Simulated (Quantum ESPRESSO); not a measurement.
# Trilayer MgCl2: surface electronic structure

Wanted: the bands by layer, the work function or ionisation potential, and valence spectra of trilayer MgCl2.

Main program and level: Quantum ESPRESSO 7.5; DFT, PBEsol, plane waves, ultrasoft GBRV pseudopotentials, scalar-relativistic.

## (1) The starting structure

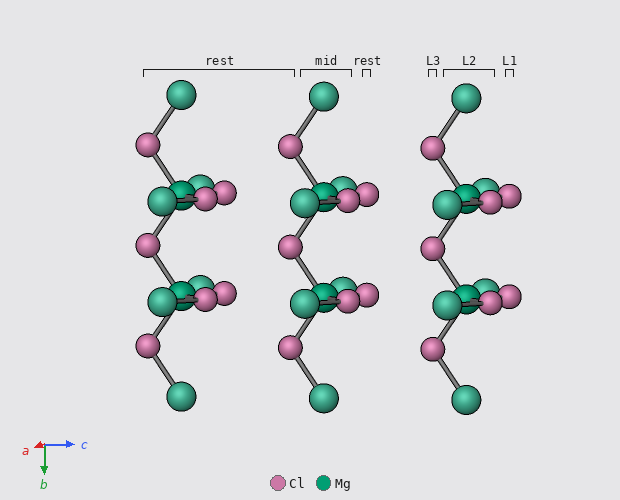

Start, viewed from the side, with the c axis across the page; chlorine pink, magnesium teal. 1×2×1 cells are drawn. Some periodic images of atoms are drawn too.

The cell holds 9 atoms: 6 Cl and 3 Mg. Its edges and angles: a = 3.933 Å, b = 3.933 Å, c = 28.991 Å, α = 90.0°, β = 90.0°, γ = 90.0°. It derives from MgCl2. How the cell was made: sheets cut from a layered crystal; 3 sheets. Regions: L1, 1 atom (1 Cl); L2, 1 atom (1 Mg); L3, 1 atom (1 Cl); mid, 1 atom (1 Mg); rest, 5 atoms (4 Cl and 1 Mg). Vacuum lies along c.

Coordinates:

```cif
data_structure
_symmetry_space_group_name_H-M 'P 1'
_symmetry_Int_Tables_number 1
_cell_length_a 3.9335
_cell_length_b 3.9335
_cell_length_c 28.9906
_cell_angle_alpha 90.000
_cell_angle_beta 90.000
_cell_angle_gamma 90.000
_cell_volume 448.55
loop_
_atom_site_label
_atom_site_type_symbol
_atom_site_fract_x
_atom_site_fract_y
_atom_site_fract_z
_atom_site_occupancy
Cl1 Cl 0.00000 0.50000 0.74130 1
Mg2 Mg 0.50000 0.50000 0.69539 1
Cl3 Cl 0.50000 0.00000 0.64947 1
Cl4 Cl 0.00000 0.50000 0.54591 1
Mg5 Mg 0.50000 0.50000 0.50000 1
Cl6 Cl 0.50000 0.00000 0.45409 1
Cl7 Cl 0.00000 0.50000 0.35053 1
Mg8 Mg 0.50000 0.50000 0.30461 1
Cl9 Cl 0.50000 0.00000 0.25870 1
```

## (2) Relaxing the atoms

Levels and vacuum steps follow bond lengths, so the atoms are relaxed first. A dispersion term is on, which sets the spacing of the sheets.

Contents of relax.in:

```
&control
  calculation = 'relax'
  prefix = 'pes'
  outdir = './tmp'
  pseudo_dir = './pp'
  tprnfor = .true.
  nstep = 45
  forc_conv_thr = 0.00117
/
&system
  ibrav = 0
  nat = 9
  ntyp = 2
  ecutwfc = 40.0
  ecutrho = 200.0
  occupations = 'smearing'
  nbnd = 45
  smearing = 'fd'
  degauss = 0.00147
  vdw_corr = 'dft-d3'
  dftd3_version = 4
/
&electrons
  conv_thr = 5.4e-08
  mixing_beta = 0.3
  electron_maxstep = 120
  mixing_mode = 'local-TF'
/
&ions
/
ATOMIC_SPECIES
Cl 35.4500 cl_pbesol_v1.4.uspp.F.UPF
Mg 24.3050 mg_pbesol_v1.4.uspp.F.UPF
CELL_PARAMETERS angstrom
 3.933483000 0.000000000 0.000000000
 0.000000000 3.933483000 0.000000000
 0.000000000 0.000000000 28.990612905
ATOMIC_POSITIONS crystal
Cl 0.000000000 0.500000000 0.741295570
Mg 0.500000000 0.500000000 0.695385141
Cl 0.500000000 0.000000000 0.649474713
Cl 0.000000000 0.500000000 0.545910428
Mg 0.500000000 0.500000000 0.500000000
Cl 0.500000000 0.000000000 0.454089572
Cl 0.000000000 0.500000000 0.350525287
Mg 0.500000000 0.500000000 0.304614859
Cl 0.500000000 0.000000000 0.258704430
K_POINTS automatic
6 6 1 0 0 0
```

Launch:

```console
OMP_NUM_THREADS=1 mpirun -n 4 pw.x -nk 4 -in relax.in > relax.out
```

What it wrote:

```text
Program PWSCF v.7.5 starts

     This program is part of the open-source Quantum ESPRESSO suite
     for quantum simulation of materials; please cite
         "P. Giannozzi et al., J. Phys.:Condens. Matter 21 395502 (2009);
         "P. Giannozzi et al., J. Phys.:Condens. Matter 29 465901 (2017);
         "P. Giannozzi et al., J. Chem. Phys. 152 154105 (2020);
          URL
     in publications or presentations arising from this work. More details at

     Parallel version (MPI & OpenMP), running on       4 processor cores
     Number of MPI processes:                 4
     Threads/MPI process:                     1

     MPI processes distributed on     1 nodes
     39023 MiB available memory on the printing compute node when the environment starts

     Current dimensions of program PWSCF are:
     Max number of different atomic species (ntypx) = 10
     Max number of k-points (npk) =  40000
     Max angular momentum in pseudopotentials (lmaxx) =  4
     Message from routine setup:
     using ibrav=0 with symmetry is DISCOURAGED, use correct ibrav instead

     K-points division:     npool     =       4
     Subspace diagonalization in iterative solution of the eigenvalue problem:
     a serial algorithm will be used

     G-vector sticks info
     --------------------
     sticks:   dense  smooth     PW     G-vecs:    dense   smooth      PW
     Sum         877     697    213               144675   103325   16997

     Using Slab Decomposition

     bravais-lattice index     =            0
     lattice parameter (alat)  =       7.4332  a.u.
     unit-cell volume          =    3026.9730 (a.u.)^3
     number of atoms/cell      =            9
     number of atomic types    =            2
     number of electrons       =        72.00
     number of Kohn-Sham states=           45
     kinetic-energy cutoff     =      40.0000  Ry
     charge density cutoff     =     200.0000  Ry
     scf convergence threshold =      5.4E-08
     mixing beta               =       0.3000
     number of iterations used =            8  local-TF  mixing
     energy convergence thresh.=      1.0E-04
     force convergence thresh. =      1.2E-03
     Exchange-correlation= SLA  PW   PSX  PSC
                           (   1   4  10   8   0   0   0)
     nstep                     =           45

     celldm(1)=   7.433206  celldm(2)=   0.000000  celldm(3)=   0.000000
     celldm(4)=   0.000000  celldm(5)=   0.000000  celldm(6)=   0.000000

     crystal axes: (cart. coord. in units of alat)
               a(1) = (   1.000000   0.000000   0.000000 )
               a(2) = (   0.000000   1.000000   0.000000 )
               a(3) = (   0.000000   0.000000   7.370214 )

     reciprocal axes: (cart. coord. in units 2 pi/alat)
               b(1) = (  1.000000  0.000000  0.000000 )
               b(2) = (  0.000000  1.000000  0.000000 )
               b(3) = (  0.000000  0.000000  0.135681 )

     PseudoPot. # 1 for Cl read from file:
     ./pp/cl_pbesol_v1.4.uspp.F.UPF
     Pseudo is Ultrasoft + core correction, Zval =  7.0
     Generated by new atomic code, or converted to UPF format
     Using radial grid of  909 points,  6 beta functions with:
                l(1) =   0
                l(2) =   0
                l(3) =   1
                l(4) =   1
                l(5) =   2
                l(6) =   2
     Q(r) pseudized with  8 coefficients,  rinner =    1.300   1.300   1.300
                                                       1.300   1.300

     PseudoPot. # 2 for Mg read from file:
     ./pp/mg_pbesol_v1.4.uspp.F.UPF
     Pseudo is Ultrasoft, Zval = 10.0
     Generated by new atomic code, or converted to UPF format
     Using radial grid of  821 points,  7 beta functions with:
                l(1) =   0
                l(2) =   0
                l(3) =   0
                l(4) =   1
                l(5) =   1
                l(6) =   2
                l(7) =   2
     Q(r) pseudized with  8 coefficients,  rinner =    1.200   1.200   1.200
                                                       1.200   1.200

     atomic species   valence    mass     pseudopotential
     Cl                7.00    35.45000     Cl( 1.00)
     Mg               10.00    24.30500     Mg( 1.00)

      8 Sym. Ops. (no inversion) found

   Cartesian axes

     site n.     atom                  positions (alat units)
         1        Cl     tau(   1) = (   0.0000000   0.5000000   5.4635073  )
         2        Mg     tau(   2) = (   0.5000000   0.5000000   5.1251376  )
         3        Cl     tau(   3) = (   0.5000000   0.0000000   4.7867679  )
         4        Cl     tau(   4) = (   0.0000000   0.5000000   4.0234769  )
         5        Mg     tau(   5) = (   0.5000000   0.5000000   3.6851072  )
         6        Cl     tau(   6) = (   0.5000000   0.0000000   3.3467375  )
         7        Cl     tau(   7) = (   0.0000000   0.5000000   2.5834465  )
         8        Mg     tau(   8) = (   0.5000000   0.5000000   2.2450768  )
         9        Cl     tau(   9) = (   0.5000000   0.0000000   1.9067071  )

     --------------------------------------------
     DFT-D3 Dispersion Correction (3-body terms):
     --------------------------------------------
       Reference C6 values for interpolation:

         atom   Coordination number   C6
         Mg         0.000          1366.75
         Mg         0.963           902.54
         Mg         1.950           351.12
         Cl         0.000           184.69
         Cl         0.997           180.80

       Values used:

         atom   Coordination number  R0_AB[au]  C6      C8
         Cl         2.035            2.933    180.80   7543.50
         Mg         4.308            3.292    351.12  31436.69
         Cl         2.055            2.933    180.80   7543.50
         Cl         2.056            2.933    180.80   7543.50
         Mg         4.318            3.292    351.12  31436.69
         Cl         2.056            2.933    180.80   7543.50
         Cl         2.055            2.933    180.80   7543.50
         Mg         4.308            3.292    351.12  31436.69
         Cl         2.035            2.933    180.80   7543.50

         Molecular C6 ( Ry / a.u.^6 ) =     18176.08

     number of k points=    10  Fermi-Dirac smearing, width (Ry)=  0.0015
                       cart. coord. in units 2pi/alat
        k(    1) = (   0.0000000   0.0000000   0.0000000), wk =   0.0555556
        k(    2) = (   0.0000000   0.1666667   0.0000000), wk =   0.2222222
        k(    3) = (   0.0000000   0.3333333   0.0000000), wk =   0.2222222
[...]
per-process dynamical memory:   154.4 Mb

     Self-consistent Calculation

[...]
c_bands:  1 eigenvalues not converged
[...]
c_bands:  1 eigenvalues not converged
[...]
c_bands:  1 eigenvalues not converged
[...]
End of self-consistent calculation

          k = 0.0000 0.0000 0.0000 ( 13063 PWs)   bands (ev):

[...]
k = 0.0000 0.1667 0.0000 ( 13005 PWs)   bands (ev):

[...]
k = 0.0000 0.3333 0.0000 ( 12925 PWs)   bands (ev):

[...]
4.4296   4.6237   5.0973   5.2083   5.4500

          k = 0.0000-0.5000 0.0000 ( 12894 PWs)   bands (ev):

[...]
4.9569   5.0190   5.1856   5.3956   5.7128

          k = 0.1667 0.1667 0.0000 ( 12963 PWs)   bands (ev):

[...]
3.8454   3.8660   4.6587   4.8214   5.4104

          k = 0.1667 0.3333 0.0000 ( 12947 PWs)   bands (ev):

[...]
4.5141   4.7874   5.0794   5.2016   5.2341

          k = 0.1667-0.5000 0.0000 ( 12888 PWs)   bands (ev):

[...]
4.5974   4.6978   4.8757   4.9452   5.1243

          k = 0.3333 0.3333 0.0000 ( 12902 PWs)   bands (ev):

[...]
4.4151   4.5486   5.0702   5.1310   5.1456

          k = 0.3333-0.5000 0.0000 ( 12864 PWs)   bands (ev):

[...]
-16.0882 -16.0853  -6.4032  -6.3674  -6.2805  -5.4136  -5.2901  -5.1336
    -4.9775  -4.9547  -4.9145  -4.4250  -4.4228  -4.3890  -4.3780  -4.3629
    -4.3172  -3.8843  -3.8072  -3.7114   3.5403   3.5930   3.8351   3.9030
     4.2408   4.3181   4.8821   5.0495   5.1029

          k =-0.5000-0.5000 0.0000 ( 12860 PWs)   bands (ev):

   -76.5077 -76.5077 -76.4766 -43.4915 -43.4915 -43.4648 -43.4648 -43.4645
   -43.4645 -43.4591 -43.4334 -43.4334 -16.1606 -16.1606 -16.0660 -16.0660
   -16.0633 -16.0633  -6.5365  -6.4734  -6.3405  -5.4435  -5.3045  -5.1414
    -4.9699  -4.8949  -4.7462  -4.5100  -4.5100  -4.4667  -4.4667  -4.4012
    -4.4012  -4.0803  -3.9185  -3.7435   3.2126   3.2126   3.5623   3.5623
     4.0070   4.0070   4.6398   4.9775   5.3796

     the Fermi energy is     0.7490 ev

!    total energy              =    -575.80514585 Ry
[...]
smearing contrib. (-TS)   =       0.00000000 Ry
     internal energy E=F+TS    =    -575.80514585 Ry

     The total energy is F=E-TS. E is the sum of the following terms:
     one-electron contribution =   -2720.82920583 Ry
     hartree contribution      =    1357.66452790 Ry
     xc contribution           =    -106.18587693 Ry
     ewald contribution        =     893.62749157 Ry
     DFT-D3 Dispersion         =      -0.08208256 Ry

     convergence has been achieved in  18 iterations

[...]
Forces acting on atoms (cartesian axes, Ry/au):

[...]
atom    2 type  2   force =     0.00000000    0.00000000   -0.00775509
     atom    3 type  1   force =     0.00000000    0.00000000   -0.00317841
     atom    4 type  1   force =     0.00000000    0.00000000    0.00429458
     atom    5 type  2   force =     0.00000000    0.00000000    0.00000000
     atom    6 type  1   force =     0.00000000    0.00000000   -0.00429458
     atom    7 type  1   force =     0.00000000    0.00000000    0.00317841
     atom    8 type  2   force =     0.00000000    0.00000000    0.00775509
     atom    9 type  1   force =     0.00000000    0.00000000   -0.00792000

     Total force =     0.017402     Total SCF correction =     0.000078
     Energy error            =      7.2E-04 Ry
     Gradient error          =      7.9E-03 Ry/Bohr

     number of scf cycles    =  18
     number of bfgs steps    =  17

     energy             old  =    -575.8044291770 Ry
     energy             new  =    -575.8051458507 Ry

     CASE: energy            _new < energy            _old

     new trust radius        =       0.3032882245 bohr
     new conv_thr            =       0.0000000037 Ry

ATOMIC_POSITIONS (crystal)
[...]
Mg               0.5000000000        0.5000000000        0.6805463421
Cl               0.5000000000        0.0000000000        0.6360676655
Cl               0.0000000000        0.5000000000        0.5440790320
Mg               0.5000000000        0.5000000000        0.5000000000
Cl               0.5000000000        0.0000000000        0.4559209680
Cl               0.0000000000        0.5000000000        0.3639323345
Mg               0.5000000000        0.5000000000        0.3194536579
Cl               0.5000000000        0.0000000000        0.2763963170

     XML data file
     NEW-OLD atomic charge density approx. for the potential

[...]
per-process dynamical memory:   154.4 Mb

     Self-consistent Calculation

[...]
c_bands:  1 eigenvalues not converged
     c_bands:  3 eigenvalues not converged
[...]
total energy              =    -575.80527918 Ry
     estimated scf accuracy    <       0.00984448 Ry

     iteration #  3     ecut=    40.00 Ry     beta= 0.30
     Davidson diagonalization with overlap
     ethr =  1.37E-05,  avg # of iterations =  4.3

     negative rho (up, down):  9.203E-02 0.000E+00

     total cpu time spent up to now is     1399.6 secs

     total energy              =    -575.80635703 Ry
     estimated scf accuracy    <       0.00127885 Ry

     iteration #  4     ecut=    40.00 Ry     beta= 0.30
     Davidson diagonalization with overlap
     ethr =  1.78E-06,  avg # of iterations =  6.2

     negative rho (up, down):  9.229E-02 0.000E+00

     total cpu time spent up to now is     1404.4 secs

     total energy              =    -575.80616074 Ry
     estimated scf accuracy    <       0.00097365 Ry

     iteration #  5     ecut=    40.00 Ry     beta= 0.30
     Davidson diagonalization with overlap
     ethr =  1.35E-06,  avg # of iterations =  7.8

     negative rho (up, down):  9.222E-02 0.000E+00

     total cpu time spent up to now is     1409.6 secs

     total energy              =    -575.80617185 Ry
     estimated scf accuracy    <       0.00077084 Ry

     iteration #  6     ecut=    40.00 Ry     beta= 0.30
     Davidson diagonalization with overlap
     ethr =  1.07E-06,  avg # of iterations =  1.0

     negative rho (up, down):  9.185E-02 0.000E+00

     total cpu time spent up to now is     1413.6 secs

     total energy              =    -575.80597336 Ry
     estimated scf accuracy    <       0.00063473 Ry

     iteration #  7     ecut=    40.00 Ry     beta= 0.30
     Davidson diagonalization with overlap
     ethr =  8.82E-07,  avg # of iterations =  7.6

     negative rho (up, down):  9.178E-02 0.000E+00

     total cpu time spent up to now is     1419.1 secs

     total energy              =    -575.80607116 Ry
     estimated scf accuracy    <       0.00020315 Ry

     iteration #  8     ecut=    40.00 Ry     beta= 0.30
     Davidson diagonalization with overlap
     ethr =  2.82E-07,  avg # of iterations =  2.3

     negative rho (up, down):  9.277E-02 0.000E+00

     total cpu time spent up to now is     1423.6 secs

     total energy              =    -575.80604159 Ry
     estimated scf accuracy    <       0.00015798 Ry

     iteration #  9     ecut=    40.00 Ry     beta= 0.30
     Davidson diagonalization with overlap
     c_bands:  1 eigenvalues not converged
     ethr =  2.19E-07,  avg # of iterations =  8.2

     negative rho (up, down):  9.258E-02 0.000E+00

     total cpu time spent up to now is     1429.5 secs

     total energy              =    -575.80605652 Ry
     estimated scf accuracy    <       0.00024984 Ry

     iteration # 10     ecut=    40.00 Ry     beta= 0.30
     Davidson diagonalization with overlap
     ethr =  2.19E-07,  avg # of iterations =  4.4

     negative rho (up, down):  9.250E-02 0.000E+00

     total cpu time spent up to now is     1434.5 secs

     total energy
```

It took 32 min on 4 MPI ranks of Arm Neoverse V1, shared host; 2.1 h of CPU time.

Step by step (22 of 24):

```csv
step,energy less that of the first step (eV),largest force (eV/Å)
1,0.0000,0.1430
2,-0.0017,0.1324
3,-0.0034,0.1204
4,-0.0054,0.1027
5,-0.0076,0.0759
6,-0.0093,0.0366
8,-0.0097,0.0450
9,-0.0100,0.0477
10,-0.0104,0.0504
11,-0.0110,0.0528
12,-0.0120,0.0556
13,-0.0136,0.0585
14,-0.0159,0.0713
15,-0.0195,0.0920
16,-0.0245,0.1160
17,-0.0318,0.1534
19,-0.0538,0.2763
20,-0.0648,0.3581
21,-0.0709,0.3346
22,-0.0894,0.1880
23,-0.0971,0.0203
24,-0.0972,0.0164
```

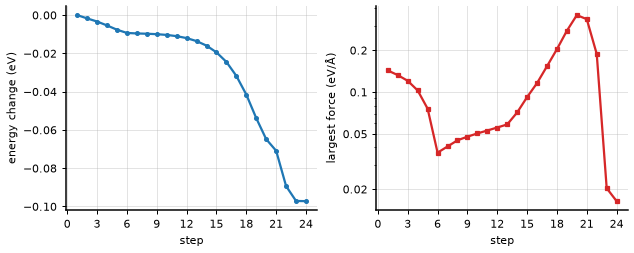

Energy and largest force along the relaxation.

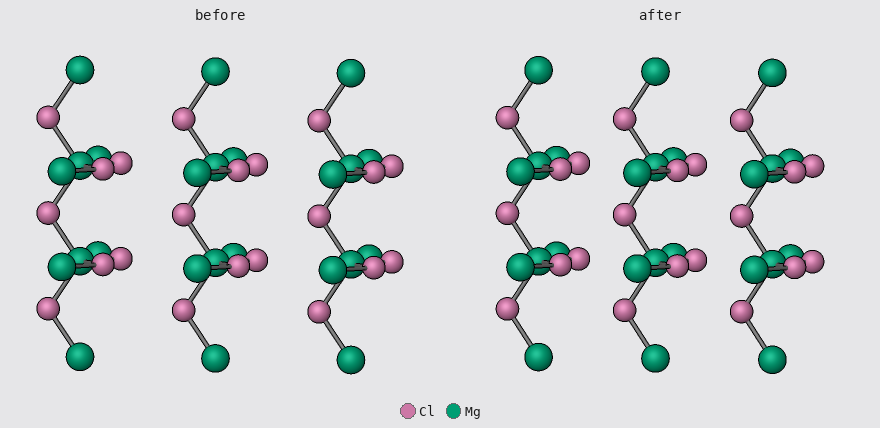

The structure before and after the relaxation, drawn at the same scale.

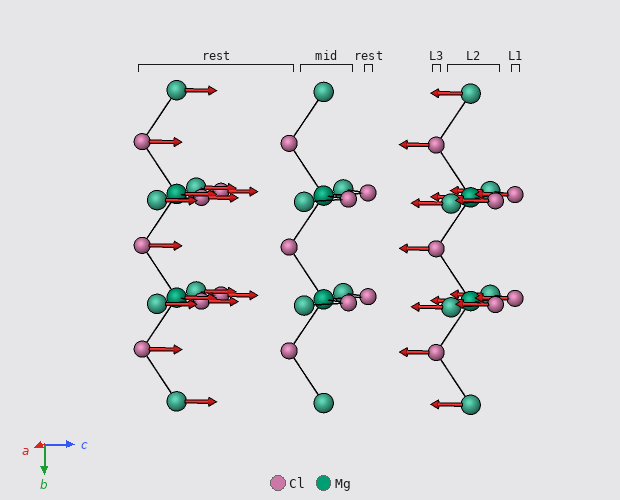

Displacements in the relaxation, exaggerated; the longest in the cell stands for 0.81 Å. 1×2×1 cells are drawn. Some periodic images of atoms are drawn too.

The atoms that moved most (Å):

```csv
atom,dx,dy,dz,length
Cl1,0.000,0.000,-0.806,0.806
Cl9,0.000,0.000,0.806,0.806
Mg2,0.000,0.000,-0.776,0.776
Mg8,0.000,0.000,0.776,0.776
Cl3,0.000,0.000,-0.733,0.733
Cl7,0.000,0.000,0.733,0.733
Cl6,0.000,0.000,0.040,0.040
Cl4,0.000,0.000,-0.040,0.040
```

The relaxed structure:

```cif
data_structure
_symmetry_space_group_name_H-M 'P 1'
_symmetry_Int_Tables_number 1
_cell_length_a 3.9335
_cell_length_b 3.9335
_cell_length_c 28.9906
_cell_angle_alpha 90.000
_cell_angle_beta 90.000
_cell_angle_gamma 90.000
_cell_volume 448.55
loop_
_atom_site_label
_atom_site_type_symbol
_atom_site_fract_x
_atom_site_fract_y
_atom_site_fract_z
_atom_site_occupancy
Cl1 Cl 0.00000 0.50000 0.71349 1
Mg2 Mg 0.50000 0.50000 0.66862 1
Cl3 Cl 0.50000 0.00000 0.62419 1
Cl4 Cl 0.00000 0.50000 0.54453 1
Mg5 Mg 0.50000 0.50000 0.50000 1
Cl6 Cl 0.50000 0.00000 0.45547 1
Cl7 Cl 0.00000 0.50000 0.37581 1
Mg8 Mg 0.50000 0.50000 0.33138 1
Cl9 Cl 0.50000 0.00000 0.28651 1
```

This step gave:

```yaml
free_energy: -7834.2838 eV
fermi_energy: 0.7020 eV
gap_on_the_k_mesh: 4.939 eV
```

The relaxation ends 11 meV an atom lower, with a largest force of 0.016 eV/Å.

[end of part 1 of 4]

[Logs are printed without paths, hosts, clocks, repeated set-up lines and the standing remarks that a program may print on its own settings, such as how far it seeks lower states.]

[Hosts, paths, dates, database ids (printed as entryN), source tags and the programs' standing remarks are cut or masked in the printed files.]

[Maps of the electrostatic potential energy from the unnamed code leave out the sawtooth potential of an applied field or a dipole correction, so their vacuum need not be flat; work functions include it.]
